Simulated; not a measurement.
# V_Al in AlN (P6_3mc), charge +1

How does the lattice of AlN (P6_3mc) respond to V_Al at charge +1, and which states lie at the filling edge? The model is a cell of 72 host atoms with 1 Al taken out.

Program: an electronic-structure code. Level of theory: plane-wave PAW DFT, r2SCAN; relaxation and single points of a defect supercell at fixed charge in a uniform background. Results are calculated unless marked as measured.

## 1. The structure

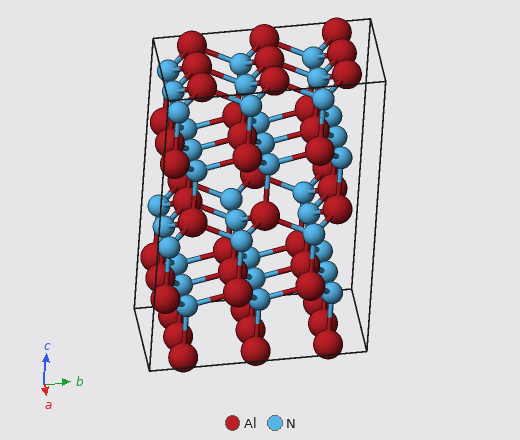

The starting structure, seen slightly off an axis (aluminium red, nitrogen blue). Some periodic images of atoms are drawn too.

The cell holds 71 atoms: 35 Al and 36 N. Cell: a = 9.320 Å, b = 9.320 Å, c = 9.956 Å, α = 90.0°, β = 90.0°, γ = 120.0°. It derives from AlN (space group P6_3mc). Nearest the centre at fractional (0.444, 0.556, 0.500): N11 at 1.89 Å, N42 at 1.89 Å, N34 at 1.89 Å, N39 at 1.90 Å, Al9 at 3.07 Å, Al40 at 3.07 Å, Al33 at 3.07 Å, Al13 at 3.07 Å. The cell carries charge +1.

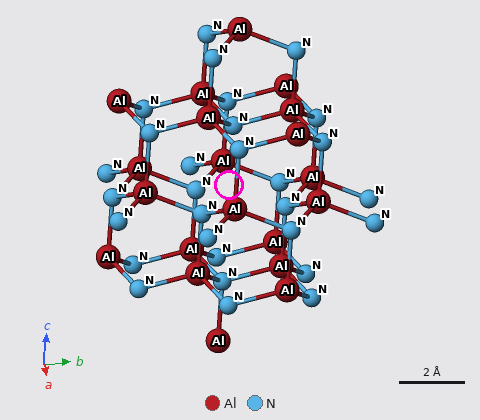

The atoms within 5 Å of the centre. A ring marks the centre wherever it is empty.

Structure file:

```xyz
71
Lattice="9.3196 0.0000 0.0000 -4.6598 8.0710 0.0000 0.0000 0.0000 9.9565" Properties=species:S:1:pos:R:3 pbc="T T T"
Al    1.5533    0.8968    2.4852
Al    0.0000    1.7936    4.9743
N     1.5533    0.8968    4.3848
N     0.0000    1.7936    1.8957
Al    1.5533    0.8968    7.4634
Al    0.0000    1.7936    9.9525
N     1.5533    0.8968    9.3631
N     0.0000    1.7936    6.8739
Al    0.0000    3.5871    2.4852
Al   -1.5533    4.4839    4.9743
N     0.0000    3.5871    4.3848
N    -1.5533    4.4839    1.8957
Al    0.0000    3.5871    7.4634
Al   -1.5533    4.4839    9.9525
N     0.0000    3.5871    9.3631
N    -1.5533    4.4839    6.8739
Al   -1.5533    6.2774    2.4852
Al   -3.1065    7.1742    4.9743
N    -1.5533    6.2774    4.3848
N    -3.1065    7.1742    1.8957
Al   -1.5533    6.2774    7.4634
Al   -3.1065    7.1742    9.9525
N    -1.5533    6.2774    9.3631
N    -3.1065    7.1742    6.8739
Al    4.6598    0.8968    2.4852
Al    3.1065    1.7936    4.9743
N     4.6598    0.8968    4.3848
N     3.1065    1.7936    1.8957
Al    4.6598    0.8968    7.4634
Al    3.1065    1.7936    9.9525
N     4.6598    0.8968    9.3631
N     3.1065    1.7936    6.8739
Al    3.1065    3.5871    2.4852
N     3.1065    3.5871    4.3848
N     1.5533    4.4839    1.8957
Al    3.1065    3.5871    7.4634
Al    1.5533    4.4839    9.9525
N     3.1065    3.5871    9.3631
N     1.5533    4.4839    6.8739
Al    1.5533    6.2774    2.4852
Al    0.0000    7.1742    4.9743
N     1.5533    6.2774    4.3848
N     0.0000    7.1742    1.8957
Al    1.5533    6.2774    7.4634
Al    0.0000    7.1742    9.9525
N     1.5533    6.2774    9.3631
N     0.0000    7.1742    6.8739
Al    7.7663    0.8968    2.4852
Al    6.2130    1.7936    4.9743
N     7.7663    0.8968    4.3848
N     6.2130    1.7936    1.8957
Al    7.7663    0.8968    7.4634
Al    6.2130    1.7936    9.9525
N     7.7663    0.8968    9.3631
N     6.2130    1.7936    6.8739
Al    6.2130    3.5871    2.4852
Al    4.6598    4.4839    4.9743
N     6.2130    3.5871    4.3848
N     4.6598    4.4839    1.8957
Al    6.2130    3.5871    7.4634
Al    4.6598    4.4839    9.9525
N     6.2130    3.5871    9.3631
N     4.6598    4.4839    6.8739
Al    4.6598    6.2774    2.4852
Al    3.1065    7.1742    4.9743
N     4.6598    6.2774    4.3848
N     3.1065    7.1742    1.8957
Al    4.6598    6.2774    7.4634
Al    3.1065    7.1742    9.9525
N     4.6598    6.2774    9.3631
N     3.1065    7.1742    6.8739
```

Known beforehand: the electronic dielectric constant, (4.49, 4.49, 4.72), and the static one, (8.15, 8.15, 9.65), computed on the host (DFPT, PBEsol, on the r2SCAN cell), and a cell off the functional's own equilibrium shifts the ionic part.

The cell's shortest repeat is 9.3 Å.

Spin is on, and the cell's moment is fixed at 2 μB.

## 2. Relaxing the atoms, r2SCAN

Each atom starts 0.05 Å or so off its site in a random direction: a symmetric start keeps its symmetry, and would miss off-centre moves and Jahn–Teller distortions. Forces are taken at one point at (¼, ¼, ¼). The cell holds 1 electron fewer than the neutral one, with a uniform background that keeps it neutral on the whole. The moment is locked at 2 μB to get this spin state; other moments, where tried, are runs of their own.

Input file qp1_M2.relax/input.yaml:

```yaml
crystal:
  lattice:
    - [9.31956554, 9.0e-08, 0.0]
    - [-4.65978284, 8.07098046, 0.0]
    - [0.0, 0.0, 9.95647772]
  atoms:
    - { symbol: Al, position: [0.22222222, 0.11111111, 0.24960167] }
    - { symbol: Al, position: [0.11111111, 0.22222222, 0.49960167] }
    - { symbol: "N", position: [0.22222222, 0.11111111, 0.44039833] }
    - { symbol: "N", position: [0.11111111, 0.22222222, 0.19039833] }
    - { symbol: Al, position: [0.22222222, 0.11111111, 0.74960167] }
    - { symbol: Al, position: [0.11111111, 0.22222222, 0.99960167] }
    - { symbol: "N", position: [0.22222222, 0.11111111, 0.94039833] }
    - { symbol: "N", position: [0.11111111, 0.22222222, 0.69039833] }
    - { symbol: Al, position: [0.22222222, 0.44444444, 0.24960167] }
    - { symbol: Al, position: [0.11111111, 0.55555556, 0.49960167] }
    - { symbol: "N", position: [0.22222222, 0.44444444, 0.44039833] }
    - { symbol: "N", position: [0.11111111, 0.55555556, 0.19039833] }
    - { symbol: Al, position: [0.22222222, 0.44444444, 0.74960167] }
    - { symbol: Al, position: [0.11111111, 0.55555556, 0.99960167] }
    - { symbol: "N", position: [0.22222222, 0.44444444, 0.94039833] }
    - { symbol: "N", position: [0.11111111, 0.55555556, 0.69039833] }
    - { symbol: Al, position: [0.22222222, 0.77777778, 0.24960167] }
    - { symbol: Al, position: [0.11111111, 0.88888889, 0.49960167] }
    - { symbol: "N", position: [0.22222222, 0.77777778, 0.44039833] }
    - { symbol: "N", position: [0.11111111, 0.88888889, 0.19039833] }
    - { symbol: Al, position: [0.22222222, 0.77777778, 0.74960167] }
    - { symbol: Al, position: [0.11111111, 0.88888889, 0.99960167] }
    - { symbol: "N", position: [0.22222222, 0.77777778, 0.94039833] }
    - { symbol: "N", position: [0.11111111, 0.88888889, 0.69039833] }
    - { symbol: Al, position: [0.55555556, 0.11111111, 0.24960167] }
    - { symbol: Al, position: [0.44444444, 0.22222222, 0.49960167] }
    - { symbol: "N", position: [0.55555556, 0.11111111, 0.44039833] }
    - { symbol: "N", position: [0.44444444, 0.22222222, 0.19039833] }
    - { symbol: Al, position: [0.55555556, 0.11111111, 0.74960167] }
    - { symbol: Al, position: [0.44444444, 0.22222222, 0.99960167] }
    - { symbol: "N", position: [0.55555556, 0.11111111, 0.94039833] }
    - { symbol: "N", position: [0.44444444, 0.22222222, 0.69039833] }
    - { symbol: Al, position: [0.55555556, 0.44444444, 0.24960167] }
    - { symbol: "N", position: [0.55555556, 0.44444444, 0.44039833] }
    - { symbol: "N", position: [0.44444444, 0.55555556, 0.19039833] }
    - { symbol: Al, position: [0.55555556, 0.44444444, 0.74960167] }
    - { symbol: Al, position: [0.44444444, 0.55555556, 0.99960167] }
    - { symbol: "N", position: [0.55555556, 0.44444444, 0.94039833] }
    - { symbol: "N", position: [0.44444444, 0.55555556, 0.69039833] }
    - { symbol: Al, position: [0.55555556, 0.77777778, 0.24960167] }
    - { symbol: Al, position: [0.44444444, 0.88888889, 0.49960167] }
    - { symbol: "N", position: [0.55555556, 0.77777778, 0.44039833] }
    - { symbol: "N", position: [0.44444444, 0.88888889, 0.19039833] }
    - { symbol: Al, position: [0.55555556, 0.77777778, 0.74960167] }
    - { symbol: Al, position: [0.44444444, 0.88888889, 0.99960167] }
    - { symbol: "N", position: [0.55555556, 0.77777778, 0.94039833] }
    - { symbol: "N", position: [0.44444444, 0.88888889, 0.69039833] }
    - { symbol: Al, position: [0.88888889, 0.11111111, 0.24960167] }
    - { symbol: Al, position: [0.77777778, 0.22222222, 0.49960167] }
    - { symbol: "N", position: [0.88888889, 0.11111111, 0.44039833] }
    - { symbol: "N", position: [0.77777778, 0.22222222, 0.19039833] }
    - { symbol: Al, position: [0.88888889, 0.11111111, 0.74960167] }
    - { symbol: Al, position: [0.77777778, 0.22222222, 0.99960167] }
    - { symbol: "N", position: [0.88888889, 0.11111111, 0.94039833] }
    - { symbol: "N", position: [0.77777778, 0.22222222, 0.69039833] }
    - { symbol: Al, position: [0.88888889, 0.44444444, 0.24960167] }
    - { symbol: Al, position: [0.77777778, 0.55555556, 0.49960167] }
    - { symbol: "N", position: [0.88888889, 0.44444444, 0.44039833] }
    - { symbol: "N", position: [0.77777778, 0.55555556, 0.19039833] }
    - { symbol: Al, position: [0.88888889, 0.44444444, 0.74960167] }
    - { symbol: Al, position: [0.77777778, 0.55555556, 0.99960167] }
    - { symbol: "N", position: [0.88888889, 0.44444444, 0.94039833] }
    - { symbol: "N", position: [0.77777778, 0.55555556, 0.69039833] }
    - { symbol: Al, position: [0.88888889, 0.77777778, 0.24960167] }
    - { symbol: Al, position: [0.77777778, 0.88888889, 0.49960167] }
    - { symbol: "N", position: [0.88888889, 0.77777778, 0.44039833] }
    - { symbol: "N", position: [0.77777778, 0.88888889, 0.19039833] }
    - { symbol: Al, position: [0.88888889, 0.77777778, 0.74960167] }
    - { symbol: Al, position: [0.77777778, 0.88888889, 0.99960167] }
    - { symbol: "N", position: [0.88888889, 0.77777778, 0.94039833] }
    - { symbol: "N", position: [0.77777778, 0.88888889, 0.69039833] }
  host:
    repeats: [3, 3, 2]
    atoms:
      - { symbol: Al, position: [0.66666667, 0.33333333, 0.49920333] }
      - { symbol: Al, position: [0.33333333, 0.66666667, 0.99920333] }
      - { symbol: "N", position: [0.66666667, 0.33333333, 0.88079667] }
      - { symbol: "N", position: [0.33333333, 0.66666667, 0.38079667] }
total_charge: 1
basis:
  ecutwfc: 500
  xc_grid: 2
hamiltonian:
  xc: r2scan
  pseudopotentials: { kind: paw, paw: { folder: soft_1 } }
kpoints:
  mp_grid: { grid: [1, 1, 1], shift: [0.25, 0.25, 0.25] }
magnetization:
  spin_polarized: true
  initial_magnetization: 2
  spin_locking: { lock_magnetization: hard }
scf:
  occupations: { method: fixed }
  max_iter: 100
output:
  forces: true
  charged_corrections:
    epsilon: [4.49, 4.49, 4.72]
    static_epsilon: [8.15, 8.15, 9.65]
    defect_position: [0.444444, 0.555556, 0.499602]
relax:
  f_tol: 0.02
  max_steps: 80
  random_displacement: { amplitude: 0.05, seed: 5769 }
checkpoint:
  write: "../qp1_M2.relax.run"
  compress: false
  write_wavefunctions: true
  write_every: 100000
```

The run is started by

```sh
$ dft run input.yaml --threads 4 --pin off --max-ram 15073MiB --backend cpu --events-out ev --progress --plain --runs-dir out
```

Numbers of over 12 decimals in the logs are rounded to 6 here.

The log of the run:

```text
[... repeated set-up lines and file paths are left out, and long positions are rounded to six places ...]
Warning: This run holds its total moment fixed (magnetization.spin_locking.lock_magnetization: hard) and mixes its density by anderson or broyden (scf.mixing.algorithm, typed or taken by auto). [...]
Engine: dft, aarch64-unknown-linux-gnu
Pseudopotentials: kind: paw
Pseudopotential: Al, paw, valence charge 3, recommended cutoff 500 eV (meta_gga), soft_1/Al.paw
Pseudopotential: N, paw, valence charge 5, recommended cutoff 500 eV (meta_gga), soft_1/N.paw
Functional definition: r2SCAN
  parameter k0 = 0.174
  parameter k1 = 0.065
  parameter a1 = 4.9479
  exchange = r2scan_x(k0 = k0, k1 = k1, a1 = a1)
  correlation = r2scan_c
Crystal: 71 atoms, lattice volume = 748.907 Å³
Basis set: ecut = 500 eV, 18913 PW (Γ), exchange–correlation on 144×144×150 points (8 copies of the dense FFT grid, shifted against one another)
Bands: 214, of which v1, the nominal top of the filled ones, is band 142 counted from 1 (141 counted from 0)
Symmetry: 1 space group operations
k-points: 1
Non-local potential: Al, projectors of the file, l = 0: 2, l = 1: 2, l = 2: 1
Non-local potential: N, projectors of the file, l = 0: 2, l = 1: 2, l = 2: 1
PAW form: soft (Blöchl's): semilocal exchange-correlation on the pseudo side does not see the compensation charge
PAW frozen core: Al, regenerated for the run's functional (the file was generated under x = pbe(κ = 0.804, μ = 0.219515), c = pbe(β = 0.066725))
PAW frozen core: N, regenerated for the run's functional (the file was generated under x = pbe(κ = 0.804, μ = 0.219515), c = pbe(β = 0.066725))
PAW one-centre angular grid: Al, 302 points (default); XC on 160 Gauss nodes
PAW one-centre angular grid: N, 302 points (default); XC on 160 Gauss nodes
Initial density: superposition of atomic densities (chi_scale 0.1, normalization cell, long waves kept (reshape's long-wave potential 0.16 eV rms))
Starting moments: Σ|m| = 2 μB on 71 of 71 sites
Initial wavefunctions: pseudopotential atomic-orbital guess
Functional: x = r2scan, c = r2scan; τ floored in thin density (d = 2e-4 eV/Å³)
SCF iter   1: F=—  HF=-32917.912152 eV  |F-HF|=—  |Δ(HF+E_count)|=         —  Δρ=7.10e-2 (↑6.84e-2 ↓7.10e-2)  dr2=1.74e2  dr2_τ=4.81e0  dr2_m=7.56e-1  M=2.000 μB ∫|m|=2.023 μB  β_m=1.20  ethr=3.10e-3  ⟨swp⟩=5.0  Hψ=1396  notcnv=0  defer=138
preconditioner: auto → Resta (q_TF=auto, 2.321 Å⁻¹)  ε∞=3.3  [insulator: Δε(μ)=0.117 eV  Ē_g=15.163 eV  n_scr=144 (ndim 8)  ℏωp=22.9 eV  f_vac=0.000  ε∞_Penn≈3.3]
spin=Collinear: Resta preconditioning applied to the charge; magnetization (m = ρ↑ − ρ↓) channel mixes plain (no charge-response kernel on spin).
SCF iter   2: F=—  HF=-32883.963045 eV  |F-HF|=—  |Δ(HF+E_count)|=    3.39e1  Δρ=3.70e-2 (↑3.70e-2 ↓3.63e-2)  dr2=4.92e1  dr2_τ=4.71e-1  dr2_m=1.64e-1  M=2.000 μB ∫|m|=2.394 μB  β_m=1.20  ethr=3.10e-3  ⟨swp⟩=3.0  Hψ=738  notcnv=0  defer=140  κ⁻¹=1.0e0(r=1)
SCF iter   3: F=—  HF=-32880.270351 eV  |F-HF|=—  |Δ(HF+E_count)|=    3.69e0  Δρ=2.34e-2 (↑2.34e-2 ↓2.28e-2)  dr2=1.70e1  dr2_τ=3.82e-1  dr2_m=2.93e-2  M=2.000 μB ∫|m|=2.377 μB  β_m=1.20  ethr=3.10e-3  ⟨swp⟩=3.0  Hψ=657  notcnv=0  defer=139  κ⁻¹=5.0e-1(r=2)
SCF iter   4: F=—  HF=-32879.873427 eV  |F-HF|=—  |Δ(HF+E_count)|=   3.97e-1  Δρ=1.69e-2 (↑1.69e-2 ↓1.51e-2)  dr2=5.58e0  dr2_τ=6.48e-2  dr2_m=5.53e-2  M=2.000 μB ∫|m|=2.841 μB  β_m=1.20  ethr=3.10e-3  ⟨swp⟩=2.5  Hψ=514  notcnv=0  defer=140  κ⁻¹=5.6e-2(r=3)
SCF iter   5: F=—  HF=-32880.117593 eV  |F-HF|=—  |Δ(HF+E_count)|=   2.44e-1  Δρ=1.27e-2 (↑1.27e-2 ↓1.18e-2)  dr2=2.81e0  dr2_τ=5.57e-2  dr2_m=5.29e-2  M=2.000 μB ∫|m|=2.714 μB  β_m=1.20  ethr=1.97e-3  ⟨swp⟩=2.0  Hψ=406  notcnv=0  defer=138  κ⁻¹=2.4e-2(r=4)
[...]
Magnetization: 2.0000 μB (143.0000 up, 141.0000 down)
Absolute magnetization: 4.1171 μB (∫|ρ↑−ρ↓|, with the PAW one-centre terms)
Spin contamination: 0.9383 ħ² per cell (⟨S²⟩ above its minimum at these occupations)
Per-site moments (μB) at R_I (Å): [(0.000126595, 0.776678), (-0.000416329, 0.769831), (0.000447126, 0.769831), [... 68 left out ...]
Free energy (F): -32883.596640 eV
Harris-Foulkes:  -32883.596640 eV  (|F-HF|=9.87e-9)
Internal energy: -32883.596640 eV  (E = F + TS)
E sigma→0 (E₀):  -32883.596640 eV
Fermi energy:    6.385152 (↑ 6.381536, ↓ 6.385152) eV
--- Per-component energies (eV) ---
  E_band       = 319.497778
  E_kinetic    = 5631.522520
  E_local      = -7811.113329  (includes V_loc(G=0)·N_el)
  E_nonlocal   = 1565.702819
  E_hartree    = 2891.275058
  E_xc         = -3417.097264
  E_vxc        = -4191.205015  (∫ρ·V_xc dr)
  E_paw        = -21303.756259  (= ΣΔE_a)
  E_vpaw       = -881.936503  (= ΣTr[D̂ρ^β])
  E_aug_tail   = 0.000338  (compensation charges beyond the density's cutoff)
  E_vtau       = 223.977254  (kinetic-family band-sum trace: ∫τ·v_τ [+ j·A + Jᵃ·Aᵃ] dr)
  E_ewald      = -10436.962405
  E_core_change = -3.168116  (= ΣΔE_core)
  E_smearing   = -0.000000  (= −TS)
  E_closure    = 0.000000  (closes the sum)
  E_deformation_potential = 16.908889  (in the stress; not in F)
  Σ components = -32883.596640   (vs F -32883.596640, Δ=0.00e0)
--- Forces (eV/Å), atoms counted from 1 ---
  atom   1  Al     0.00107190    -0.00104628     0.00106878
  atom   2  Al    -0.00873690     0.00154860     0.00005920
  [... 6 atoms left out ...]
  atom   9  Al     0.00100706    -0.00248271     0.00154916
  [... 1 atom left out ...]
  atom  11  N      0.00546449    -0.00830001    -0.00189928
  [... 1 atom left out ...]
  atom  13  Al     0.00164187     0.00338112     0.00170352
  [... 19 atoms left out ...]
  atom  33  Al     0.00339793    -0.00452068     0.00003361
  atom  34  N      0.00276030    -0.00257039    -0.00454715
  [... 1 atom left out ...]
  atom  36  Al     0.00425274     0.00366047    -0.00144235
  [... 2 atoms left out ...]
  atom  39  N     -0.00377448    -0.00057899     0.00277717
  atom  40  Al    -0.00062592    -0.00251128    -0.00059078
  [... 1 atom left out ...]
  atom  42  N      0.00506613    -0.00589838     0.00291166
  [... 1 atom left out ...]
  atom  44  Al     0.00275288    -0.00135768    -0.00336343
  [... 27 atoms left out ...]
  max |Σ_I F_I| component: 1.34e-2 eV/Å
--- Charged-cell corrections in eV (Makov–Payne, q = +1.000 e, ε = [8.150, 8.150, 9.650]) ---
  F (periodic)     = -32883.596640  (uncorrected; the corrections below are reported, never added to it)
  E_corr1          = +0.262777  (monopole, q²α_M/2ε̄L, of the cell on which ε is isotropic)
  F Makov-Payne    = -32883.333862  (F + E_corr1; no measured alignment; for a localised charge, not one spread in a band: unchecked)
  no potential alignment in this run, which stands beside a crystal: run the host's input off dft write-host-input, and read the two finished runs by dft place-levels (neither reads a slab, a wire or a sheet, whose cell leaves a vacuum)
--- Band table (eV) ---
  k-point 0 ↑: bands = ["-9.0684", "-8.8271", "-8.7180", "-8.5966", [... 206 left out ...] "17.6088", "17.6314", "17.7284", "17.7782"]
  k-point 0 ↓: bands = ["-8.9910", "-8.7449", "-8.6209", "-8.5346", [... 206 left out ...] "17.6234", "17.6804", "17.7900", "17.8407"]
--- Relaxed structure (5 steps of the walk, 5 accepted, 0 SCFs on fresh bases) ---
  F+E_penalty+E_count = -32883.59663999 eV   max|allowed force component| = 1.022e-2 eV/Å
  atoms:
    - { symbol: Al, position: [0.221821, 0.110786, 0.248795] }
    - { symbol: Al, position: [0.108842, 0.216112, 0.502091] }
    [... 6 atoms left out ...]
    - { symbol: Al, position: [0.221516, 0.443978, 0.243778] }
    [... 1 atom left out ...]
    - { symbol: N, position: [0.193168, 0.430076, 0.432333] }
    [... 1 atom left out ...]
    - { symbol: Al, position: [0.215566, 0.440853, 0.750965] }
    [... 19 atoms left out ...]
    - { symbol: Al, position: [0.555218, 0.444189, 0.244136] }
    - { symbol: N, position: [0.568387, 0.431095, 0.433291] }
    [... 1 atom left out ...]
    - { symbol: Al, position: [0.558624, 0.440864, 0.751437] }
    [... 2 atoms left out ...]
    - { symbol: N, position: [0.444541, 0.554900, 0.714894] }
    - { symbol: Al, position: [0.555462, 0.777902, 0.243727] }
    [... 1 atom left out ...]
    - { symbol: N, position: [0.569556, 0.806404, 0.432252] }
    [... 1 atom left out ...]
    - { symbol: Al, position: [0.558606, 0.783879, 0.751088] }
    [... 27 atoms left out ...]
[key lines of the parts left out:]
SCF converged after 2 iterations
```

Run time: 2.3 min. Hardware: 4 threads of Arm Neoverse V2, shared host; peak memory 2.6 GiB; 9 min of CPU time.

[end of part 1 of 2]

[Logs are printed without paths, hosts, clocks, repeated set-up lines and the standing remarks that a program may print on its own settings, such as how far it seeks lower states.]

[Hosts, paths, dates, database ids (printed as entryN), source tags and the programs' standing remarks are cut or masked in the printed files.]

[A defect's name tells the site on which it was built; relaxed atoms can leave that site.]

[For some hosts the program warned that the k-mesh of the response run may be too coarse for force constants and the static dielectric constant; such warnings are not shown here.]
